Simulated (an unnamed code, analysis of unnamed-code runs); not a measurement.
**The vacancy V_S (site 1) in Li9S3N (Pm-3m) at charge +1**

One charge state (+1) of a vacancy in Li9S3N (Pm-3m), run in a cell of 208 host atoms with 1 S taken out.

Main program and level: unnamed code; plane-wave PAW DFT, PBEsol; relaxation and single points of a defect supercell at fixed charge in a uniform background.

### 1. The starting structure

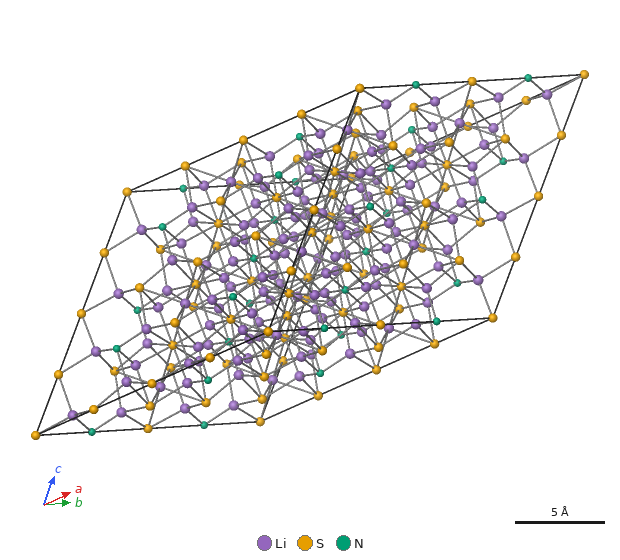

The cell as given, from a free direction (lithium purple, sulfur orange, nitrogen teal). Some periodic images of atoms are drawn too.

The cell holds 207 atoms: 144 Li, 47 S and 16 N. Its edges and angles: a = 15.428 Å, b = 15.428 Å, c = 15.428 Å, α = 60.0°, β = 60.0°, γ = 60.0°. It derives from Li9S3N (space group Pm-3m). Nearest the centre at fractional (0.250, 0.500, 0.750): Li33 at 2.48 Å, Li80 at 2.48 Å, Li94 at 2.48 Å, Li35 at 2.48 Å, Li44 at 2.48 Å, Li89 at 2.48 Å, Li83 at 2.48 Å, Li30 at 2.48 Å. The cell carries charge +1.

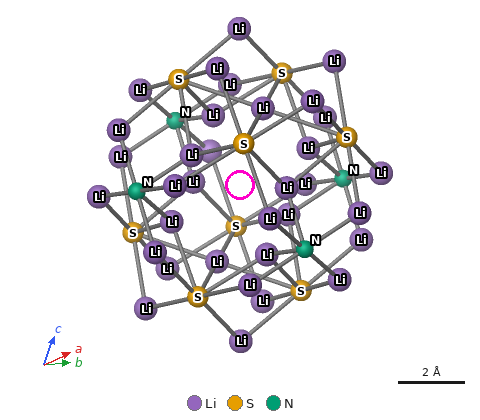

The atoms within 5 Å of the centre. A ring marks the centre wherever it is empty.

Screening for the image-charge correction: ε∞ = 4.54, ε0 = 11.18, from a response run on this crystal (DFPT, PBEsol) at that run's own cell.

The cell's shortest repeat is 15.4 Å.

Spin is on, and the cell's moment is fixed at 1 μB.

### 2. Relaxation, PBEsol

Random displacements of about 0.08 Å break the site symmetry at the start, so that the relaxation can reach a distorted minimum if there is one. Forces are taken at the zone centre alone. The cell holds 1 electron fewer than the neutral one, with a uniform background that keeps it neutral on the whole. The electron count is odd, so at least one spin is unpaired; this run locks the moment at 1 μB.

The input, qp1_M1.relax_smeared/input.yaml:

```yaml
crystal:
  lattice:
    - [0.0, 5.45472802, 5.45472802]
    - [5.45472802, 0.0, 5.45472802]
    - [5.45472802, 5.45472802, 0.0]
  atoms:
    - { symbol: Li, position: [0.10848137, 0.6745559, 0.10848137] }
    - { symbol: Li, position: [0.60848137, 0.1745559, 0.60848137] }
    - { symbol: Li, position: [0.10848137, 0.10848137, 0.10848137] }
    - { symbol: Li, position: [0.60848137, 0.60848137, 0.60848137] }
    - { symbol: Li, position: [0.39151863, 0.39151863, 0.39151863] }
    - { symbol: Li, position: [0.89151863, 0.89151863, 0.89151863] }
    - { symbol: Li, position: [0.39151863, 0.8254441, 0.39151863] }
    - { symbol: Li, position: [0.89151863, 0.3254441, 0.89151863] }
    - { symbol: Li, position: [0.3254441, 0.89151863, 0.89151863] }
    - { symbol: Li, position: [0.8254441, 0.39151863, 0.39151863] }
    - { symbol: Li, position: [0.10848137, 0.10848137, 0.6745559] }
    - { symbol: Li, position: [0.60848137, 0.60848137, 0.1745559] }
    - { symbol: Li, position: [0.25, 0.25, 0.25] }
    - { symbol: Li, position: [0.75, 0.75, 0.75] }
    - { symbol: Li, position: [0.1745559, 0.60848137, 0.60848137] }
    - { symbol: Li, position: [0.6745559, 0.10848137, 0.10848137] }
    - { symbol: Li, position: [0.39151863, 0.39151863, 0.8254441] }
    - { symbol: Li, position: [0.89151863, 0.89151863, 0.3254441] }
    - { symbol: S, position: [0.0, 0.0, 0.5] }
    - { symbol: S, position: [0.5, 0.5, 0.0] }
    - { symbol: S, position: [0.0, 0.5, 0.5] }
    - { symbol: S, position: [0.5, 0.0, 0.0] }
    - { symbol: S, position: [0.0, 0.5, 0.0] }
    - { symbol: S, position: [0.5, 0.0, 0.5] }
    - { symbol: "N", position: [0.0, 0.0, 0.0] }
    - { symbol: "N", position: [0.5, 0.5, 0.5] }
  supercell: [2, 2, 2]
  defects: [{ vacancy: 101 }]
total_charge: 1
basis:
  ecutwfc: 420
  xc_grid: 2
hamiltonian:
  xc: pbesol
kpoints:
  mp_grid: { grid: [1, 1, 1] }
magnetization:
  spin_polarized: true
  initial_magnetization: 1
  spin_locking: { lock_magnetization: hard }
scf:
  occupations: { method: fermi_dirac, width: 0.01 }
  max_iter: 60
output:
  forces: true
  charged_corrections: { epsilon: 4.54, static_epsilon: 11.18 }
relax:
  f_tol: 0.01
  max_steps: 80
  random_displacement: { amplitude: 0.08, seed: 7 }
checkpoint:
  write: "../qp1_M1.relax_smeared.run"
  compress: false
  write_wavefunctions: true
  write_every: 100000
```

Launch:

```sh
$ dft run input.yaml --threads 4 --pin off --max-ram 15073MiB --backend cpu --events-out ev --progress --plain --runs-dir out
```

Numbers of over 12 decimals in the logs are rounded to 6 here.

Log:

```text
[... repeated set-up lines and file paths are left out, and long positions are rounded to six places ...]
Engine: dft, aarch64-unknown-linux-gnu
Pseudopotentials: kind: paw
Pseudopotential: Li, paw, valence charge 3, recommended cutoff 420 eV (normal), Li.paw
Pseudopotential: S, paw, valence charge 6, recommended cutoff 420 eV (normal), S.paw
Pseudopotential: N, paw, valence charge 5, recommended cutoff 420 eV (normal), N.paw
Functional definition: PBEsol
  exchange = pbesol_x
  correlation = pbesol_c
Crystal: 207 atoms, lattice volume = 2596.805 Å³
Basis set: ecut = 420 eV, 50701 PW (Γ), exchange–correlation on 216×216×216 points (8 copies of the dense FFT grid, shifted against one another)
Bands: 604, of which v1, the nominal top of the filled ones, is band 397 counted from 1 (396 counted from 0)
Symmetry: 1 space group operations
k-points: 1
Non-local potential: Li, projectors of the file, l = 0: 3, l = 1: 2, l = 2: 1
Non-local potential: S, projectors of the file, l = 0: 2, l = 1: 2, l = 2: 2
Non-local potential: N, projectors of the file, l = 0: 2, l = 1: 2, l = 2: 1
PAW form: soft (Blöchl's): semilocal exchange-correlation on the pseudo side does not see the compensation charge
PAW frozen core: S, regenerated for the run's functional, and the local potential with it (the file was generated under x = pbe(κ = 0.804, μ = 0.219515), c = pbe(β = 0.066725))
PAW frozen core: N, regenerated for the run's functional, and the local potential with it (the file was generated under x = pbe(κ = 0.804, μ = 0.219515), c = pbe(β = 0.066725))
PAW one-centre angular grid: Li, 110 points (default); XC on 64 Gauss nodes
PAW one-centre angular grid: S, 110 points (default); XC on 64 Gauss nodes
PAW one-centre angular grid: N, 110 points (default); XC on 64 Gauss nodes
Initial density: superposition of atomic densities (chi_scale 0.1, normalization cell, long waves kept (reshape's long-wave potential 0.23 eV rms))
Starting moments: Σ|m| = 1 μB on 207 of 207 sites
Initial wavefunctions: pseudopotential atomic-orbital guess
Functional: x = pbesol(κ = 0.804, μ = 0.123457), c = pbesol(β = 0.046)
SCF iter   1: F=—  HF=-77125.206924 eV  |F-HF|=—  |Δ(HF+E_count)|=         —  Δρ=2.14e-2 (↑2.08e-2 ↓2.14e-2)  dr2=1.02e2  dr2_m=3.22e-2  M=1.000 μB ∫|m|=1.010 μB  β_m=0.30  ethr=3.10e-3  ⟨swp⟩=5.0  Hψ=4682  notcnv=0  defer=350
preconditioner: auto → Resta (q_TF=auto, 2.239 Å⁻¹)  ε∞=3.3  [insulator: Δε(μ)=0.852 eV  Ē_g=10.710 eV  σ=0.010 eV  W_gap=1.00  n_scr=530 (ndim 8)  ℏωp=16.4 eV  f_vac=0.000  D(μ)=0.00/eV (n_scr^D=0)  ε∞_Penn≈3.3]
spin=Collinear: Resta preconditioning applied to the charge; magnetization (m = ρ↑ − ρ↓) channel mixes plain (no charge-response kernel on spin).
SCF iter   2: F=—  HF=-77104.670047 eV  |F-HF|=—  |Δ(HF+E_count)|=    2.05e1  Δρ=1.26e-2 (↑1.21e-2 ↓1.26e-2)  dr2=3.01e1  dr2_m=1.78e-2  M=1.000 μB ∫|m|=1.013 μB  β_m=0.43  ethr=3.10e-3  ⟨swp⟩=2.0  Hψ=1908  notcnv=0  defer=402
SCF iter   3: F=—  HF=-77097.145503 eV  |F-HF|=—  |Δ(HF+E_count)|=    7.52e0  Δρ=6.57e-3 (↑6.39e-3 ↓6.57e-3)  dr2=6.21e0  dr2_m=3.85e-3  M=1.000 μB ∫|m|=1.027 μB  β_m=0.62  ethr=3.10e-3  ⟨swp⟩=2.0  Hψ=948  notcnv=0  defer=402
SCF iter   4: F=—  HF=-77095.476663 eV  |F-HF|=—  |Δ(HF+E_count)|=    1.67e0  Δρ=1.10e-3 (↑1.10e-3 ↓1.10e-3)  dr2=1.57e-1  dr2_m=7.33e-5  M=1.000 μB ∫|m|=1.048 μB  β_m=0.73  ethr=7.84e-4  ⟨swp⟩=2.0  Hψ=1808  notcnv=0  defer=402
SCF iter   5: F=—  HF=-77095.509988 eV  |F-HF|=—  |Δ(HF+E_count)|=   3.33e-2  Δρ=7.45e-4 (↑7.34e-4 ↓7.45e-4)  dr2=6.70e-2  dr2_m=1.19e-5  M=1.000 μB ∫|m|=1.050 μB  β_m=0.65  ethr=1.98e-5  ⟨swp⟩=2.5  Hψ=1229  notcnv=0  defer=402
SCF iter   6: F=—  HF=-77095.503957 eV  |F-HF|=—  |Δ(HF+E_count)|=   6.03e-3  Δρ=2.75e-4 (↑2.71e-4 ↓2.75e-4)  dr2=8.30e-3  dr2_m=3.63e-6  M=1.000 μB ∫|m|=1.050 μB  β_m=0.69  ethr=8.45e-6  ⟨swp⟩=2.0  Hψ=1230  notcnv=0  defer=402
SCF iter   7: F=—  HF=-77095.505297 eV  |F-HF|=—  |Δ(HF+E_count)|=   1.34e-3  Δρ=5.80e-5 (↑5.80e-5 ↓5.74e-5)  dr2=4.40e-4  dr2_m=1.50e-7  M=1.000 μB ∫|m|=1.049 μB  β_m=0.78  ethr=1.05e-6  ⟨swp⟩=2.0  Hψ=1227  notcnv=0  defer=402
SCF iter   8: F=—  HF=-77095.505465 eV  |F-HF|=—  |Δ(HF+E_count)|=   1.68e-4  Δρ=3.81e-5 (↑3.73e-5 ↓3.81e-5)  dr2=1.88e-4  dr2_m=5.10e-8  M=1.000 μB ∫|m|=1.049 μB  β_m=0.66  ethr=5.55e-8  ⟨swp⟩=2.0  Hψ=1617  notcnv=0  defer=402
SCF iter   9: F=—  HF=-77095.505448 eV  |F-HF|=—  |Δ(HF+E_count)|=   1.75e-5  Δρ=9.95e-6 (↑9.84e-6 ↓9.95e-6)  dr2=1.42e-5  dr2_m=1.17e-8  M=1.000 μB ∫|m|=1.049 μB  β_m=0.69  ethr=2.38e-8  ⟨swp⟩=2.0  Hψ=1215  notcnv=0  defer=402
SCF iter  10: F=-77095.505448 eV  HF=-77095.505448 eV  |F-HF|=1.66e-7  |Δ(HF+E_count)|=   6.76e-7  Δρ=2.44e-6 (↑2.41e-6 ↓2.44e-6)  dr2=8.47e-7  dr2_m=1.82e-9  M=1.000 μB ∫|m|=1.049 μB  ethr=3.15e-10  ⟨swp⟩=3.0  Hψ=2418  notcnv=0
SCF 1 converged in 10 iterations: F = -77095.505448 eV  dr2 = 8.47e-7
  greatest PAW one-centre occupation: 1.000 electrons in one spin orbital (limit 2), on the Li atom at site 16 (counted from 0), in its partial waves of l = 0
relax step   1: F+E_penalty+E_count = -77095.50544824 eV  Δ(F+E_penalty+E_count) = +0.000e0 eV  max|allowed force component| = 8.843e-1 eV/Å  Δτ_max = 0.0000 Å  (10 SCF iters, dr2 threshold 2.50e-6 eV, accepted)
[... the SCF cycles and remarks between the steps are left out from here to the last step ...]
relax step   2: F+E_penalty+E_count = -77097.89651975 eV  Δ(F+E_penalty+E_count) = -2.391e0 eV  max|allowed force component| = 4.337e-1 eV/Å  Δτ_max = 0.1982 Å  (6 SCF iters, dr2 threshold 4.89e-5 eV, accepted)
relax step   3: F+E_penalty+E_count = -77098.74913355 eV  Δ(F+E_penalty+E_count) = -8.526e-1 eV  max|allowed force component| = 2.221e-2 eV/Å  Δτ_max = 0.0901 Å  (7 SCF iters, dr2 threshold 1.18e-5 eV, accepted)
SCF iter   1: F=—  HF=-77098.753807 eV  |F-HF|=—  |Δ(HF+E_count)|=         —  Δρ=2.26e-4 (↑2.12e-4 ↓2.26e-4)  dr2=4.93e-3  dr2_m=4.61e-6  M=1.000 μB ∫|m|=1.052 μB  β_m=0.30  ethr=1.20e-5  ⟨swp⟩=6.0  Hψ=2975  notcnv=0  defer=405
SCF iter   2: F=—  HF=-77098.753473 eV  |F-HF|=—  |Δ(HF+E_count)|=   3.34e-4  Δρ=1.58e-4 (↑1.48e-4 ↓1.58e-4)  dr2=2.22e-3  dr2_m=2.41e-6  M=1.000 μB ∫|m|=1.052 μB  β_m=0.61  ethr=6.21e-7  ⟨swp⟩=1.0  Hψ=1390  notcnv=0  defer=405
SCF iter   3: F=—  HF=-77098.753346 eV  |F-HF|=—  |Δ(HF+E_count)|=   1.27e-4  Δρ=4.09e-5 (↑3.99e-5 ↓4.09e-5)  dr2=1.96e-4  dr2_m=6.07e-8  M=1.000 μB ∫|m|=1.052 μB  β_m=0.57  ethr=2.80e-7  ⟨swp⟩=2.0  Hψ=1211  notcnv=0  defer=405
SCF iter   4: F=—  HF=-77098.753310 eV  |F-HF|=—  |Δ(HF+E_count)|=   3.63e-5  Δρ=1.29e-5 (↑1.26e-5 ↓1.29e-5)  dr2=2.09e-5  dr2_m=1.19e-8  M=1.000 μB ∫|m|=1.051 μB  β_m=0.63  ethr=2.48e-8  ⟨swp⟩=2.0  Hψ=1214  notcnv=0  defer=405
SCF iter   5: F=—  HF=-77098.753236 eV  |F-HF|=—  |Δ(HF+E_count)|=   7.40e-5  Δρ=3.26e-6 (↑3.14e-6 ↓3.26e-6)  dr2=1.08e-6  dr2_m=3.14e-9  M=1.000 μB ∫|m|=1.051 μB  β_m=0.79  ethr=2.63e-9  ⟨swp⟩=2.0  Hψ=1214  notcnv=0  defer=405
SCF iter   6: F=—  HF=-77098.753236 eV  |F-HF|=—  |Δ(HF+E_count)|=   5.11e-7  Δρ=1.46e-6 (↑1.45e-6 ↓1.46e-6)  dr2=2.61e-7  dr2_m=4.86e-10  M=1.000 μB ∫|m|=1.052 μB  β_m=0.73  ethr=1.37e-10  ⟨swp⟩=2.0  Hψ=1596  notcnv=0  defer=405
SCF iter   7: F=-77098.753236 eV  HF=-77098.753236 eV  |F-HF|=3.66e-8  |Δ(HF+E_count)|=   5.60e-9  Δρ=7.12e-7 (↑6.88e-7 ↓7.12e-7)  dr2=5.95e-8  dr2_m=1.56e-10  M=1.000 μB ∫|m|=1.052 μB  ethr=1.26e-11  ⟨swp⟩=3.0  Hψ=2420  notcnv=0
SCF 4 converged in 7 iterations: F = -77098.753236 eV  dr2 = 5.95e-8
relax step   4: F+E_penalty+E_count = -77098.75323642 eV  Δ(F+E_penalty+E_count) = -4.103e-3 eV  max|allowed force component| = 3.069e-3 eV/Å  Δτ_max = 0.0159 Å  (7 SCF iters, accepted)
NSCF: frozen V_eff on 1 k-points
the search or the solves at the SCF's close may have found levels that the self-consistency loop had missed (the run counts none). By its estimate they hold under 1e-12 electrons; where the run keeps them, the occupations were computed again with them
the band table was solved once a step of the walk had ended and its energy, with any forces and stress, was formed, with the checks that follow a solve (4867 applications of the Hamiltonian). They found nothing against the state; [...]
SCF converged after 7 iterations
Stability checked in part: among states of this total moment the steps that led to this state did not find it unstable. No probe was made; neither looks for a lower state of another moment (fixed_total_moment; see scf.lower_state_search)
Magnetization: 1.0000 μB (397.0000 up, 396.0000 down)
Absolute magnetization: 1.0516 μB (∫|ρ↑−ρ↓|, with the PAW one-centre terms)
Spin contamination: 0.0038 ħ² per cell (⟨S²⟩ above its minimum at these occupations)
Per-site moments (μB) at R_I (Å): [(8.433009291277635e-5, 0.854980), (-5.385723186626381e-6, 0.843634), (1.7241001373829886e-5, 0.842736), [... 204 left out ...]
Free energy (F): -77098.753236 eV
Harris-Foulkes:  -77098.753236 eV  (|F-HF|=3.66e-8)
Internal energy: -77098.753236 eV  (E = F + TS)
E sigma→0 (E₀):  -77098.753236 eV
Fermi energy:    4.810487 (↑ 5.191086, ↓ 4.446443) eV
--- Per-component energies (eV) ---
  E_band       = -11929.957017
  E_kinetic    = 10394.406315
  E_local      = -25842.968913  (includes V_loc(G=0)·N_el)
  E_nonlocal   = -2700.429627
  E_hartree    = 7937.999926
  E_xc         = -7096.776765
  E_vxc        = -7437.386463  (∫ρ·V_xc dr)
  E_paw        = -32237.180268  (= ΣΔE_a)
  E_vpaw       = -2219.573626  (= ΣTr[D̂ρ^β])
  E_aug_tail   = 0.004256  (compensation charges beyond the density's cutoff)
  E_ewald      = -27557.169360
  E_core_change = 3.361198  (= ΣΔE_core)
  E_smearing   = -0.000000  (= −TS)
  E_closure    = 0.000000  (closes the sum)
  E_deformation_potential = 13.954380  (in the stress; not in F)
  Σ components = -77098.753236   (vs F -77098.753236, Δ=0.00e0)
--- Forces (eV/Å), atoms counted from 1 ---
  atom   1  Li     0.00012914    -0.00046232     0.00008403
  atom   2  Li    -0.00032463    -0.00047304     0.00079551
  [... 27 atoms left out ...]
  atom  30  Li     0.00039623     0.00107165     0.00088813
  [... 2 atoms left out ...]
  atom  33  Li    -0.00023874    -0.00306876     0.00015014
  [... 1 atom left out ...]
  atom  35  Li     0.00096146     0.00143238     0.00012984
  [... 4 atoms left out ...]
  atom  40  Li     0.00081110     0.00215514    -0.00027921
  [... 3 atoms left out ...]
  atom  44  Li     0.00025362     0.00097908     0.00067422
  [... 35 atoms left out ...]
  atom  80  Li     0.00029986     0.00224085     0.00076071
  [... 2 atoms left out ...]
  atom  83  Li    -0.00190268    -0.00085272    -0.00053696
  [... 5 atoms left out ...]
  atom  89  Li    -0.00071971    -0.00070942     0.00116715
  [... 1 atom left out ...]
  atom  91  Li     0.00016522    -0.00135500     0.00080035
  [... 2 atoms left out ...]
  atom  94  Li     0.00045554    -0.00140380    -0.00029169
  [... 113 atoms left out ...]
  max |Σ_I F_I| component: 1.99e-5 eV/Å
--- Charged-cell corrections in eV (Makov–Payne, q = +1.000 e, ε = 11.180) ---
  F (periodic)     = -77098.753236  (uncorrected; the corrections below are reported, never added to it)
  E_corr1          = +0.135323  (monopole, q²α_M/2εL)
  F Makov-Payne    = -77098.617913  (F + E_corr1; no measured alignment; for a localised charge, not one spread in a band: unchecked)
  no potential alignment in this run, which stands beside a crystal: run the host's input off dft write-host-input, and read the two finished runs by dft place-levels (neither reads a slab, a wire or a sheet, whose cell leaves a vacuum)
--- Band table (eV) ---
  k-point 0 ↑: bands = ["-41.6359", "-41.6351", "-41.6185", "-41.6184", [... 596 left out ...] "11.3306", "11.5233", "11.5906", "11.5907"]
  k-point 0 ↓: bands = ["-41.6260", "-41.6252", "-41.6179", "-41.6178", [... 596 left out ...] "11.3367", "11.5355", "11.6070", "11.6284"]
--- Relaxed structure (4 steps of the walk, 4 accepted, 0 SCFs on fresh bases) ---
  F+E_penalty+E_count = -77098.75323642 eV   max|allowed force component| = 3.069e-3 eV/Å
  atoms:
    - { symbol: Li, position: [0.052716, 0.335555, 0.055490] }
    - { symbol: Li, position: [0.303950, 0.087855, 0.304228] }
    [... 27 atoms left out ...]
    - { symbol: Li, position: [0.307602, 0.294676, 0.807798] }
    [... 2 atoms left out ...]
    - { symbol: Li, position: [0.192614, 0.409898, 0.692844] }
    [... 1 atom left out ...]
    - { symbol: Li, position: [0.159806, 0.442571, 0.955314] }
    [... 4 atoms left out ...]
    - { symbol: Li, position: [0.383497, 0.366654, 0.883566] }
    [... 3 atoms left out ...]
    - { symbol: Li, position: [0.455243, 0.442530, 0.659994] }
    [... 35 atoms left out ...]
    - { symbol: Li, position: [0.307398, 0.590292, 0.807644] }
    [... 2 atoms left out ...]
    - { symbol: Li, position: [0.192409, 0.705498, 0.692670] }
    [... 5 atoms left out ...]
    - { symbol: Li, position: [0.044666, 0.557664, 0.840473] }
    [... 1 atom left out ...]
    - { symbol: Li, position: [0.116564, 0.633498, 0.616798] }
    [... 2 atoms left out ...]
    - { symbol: Li, position: [0.340240, 0.557625, 0.545026] }
    [... 113 atoms left out ...]
```

The job ended after 6.4 min (4 threads of Arm Neoverse V1, shared host; peak memory 8.1 GiB).

The steps of the relaxation:

```csv
step,energy less that of the first step (eV),largest force component (eV/Å)
1,0.0000,0.8843
2,-2.3911,0.4337
3,-3.2437,0.0222
4,-3.2478,0.0031
```

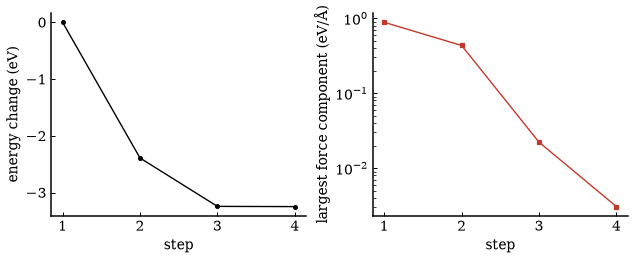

Energy and largest force along the relaxation.

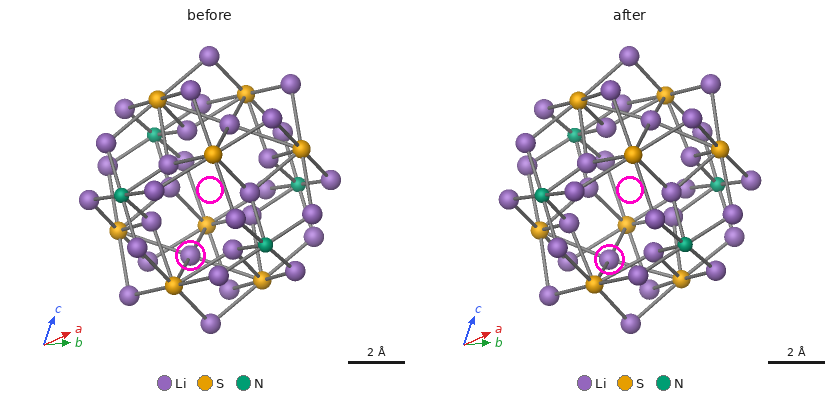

Before and after: the atoms that start within 5 Å of the centre. Li91, which moves most, is ringed if it is among them. A ring with no atom in it marks the empty centre.

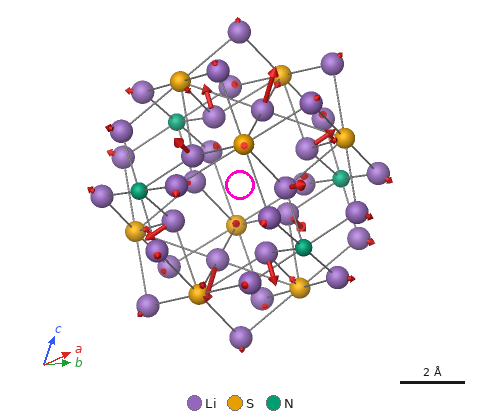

Displacements in the relaxation from the typed sites near the centre, exaggerated, the mean shift taken out; the longest in the cell stands for 0.18 Å. A ring marks the centre wherever it is empty.

The atoms that moved most (Å, from the sites as typed, ahead of the random displacement, the mean shift of all atoms taken out):

```csv
atom,dx,dy,dz,length
Li91,0.000,-0.184,-0.001,0.184
Li40,-0.001,0.184,0.000,0.184
Li83,0.069,-0.073,0.068,0.122
Li30,-0.069,0.073,-0.069,0.122
Li89,0.069,-0.072,-0.068,0.121
Li44,-0.068,0.071,0.067,0.119
Li94,-0.067,-0.071,0.068,0.119
Li35,0.066,0.070,-0.068,0.118
```

The largest force component ends at 0.0031 eV/Å, within the tolerance of 0.01 eV/Å. The energy fell by 3.25 eV, counted from the randomly displaced start.

The atoms nearest to the centre after the run:

```csv
atom,distance (Å)
Li33,2.594
Li94,2.599
Li44,2.602
Li30,2.602
Li35,2.603
Li80,2.603
Li89,2.603
Li83,2.605
```

(Part 1 of 2 ends here.)

[Logs are printed without paths, hosts, clocks, repeated set-up lines and the standing remarks that a program may print on its own settings, such as how far it seeks lower states.]

[Hosts, paths, dates, database ids (printed as entryN), source tags and the programs' standing remarks are cut or masked in the printed files.]

[A defect's name tells the site on which it was built; relaxed atoms can leave that site.]

[For some hosts the program warned that the k-mesh of the response run may be too coarse for force constants and the static dielectric constant; such warnings are not shown here.]
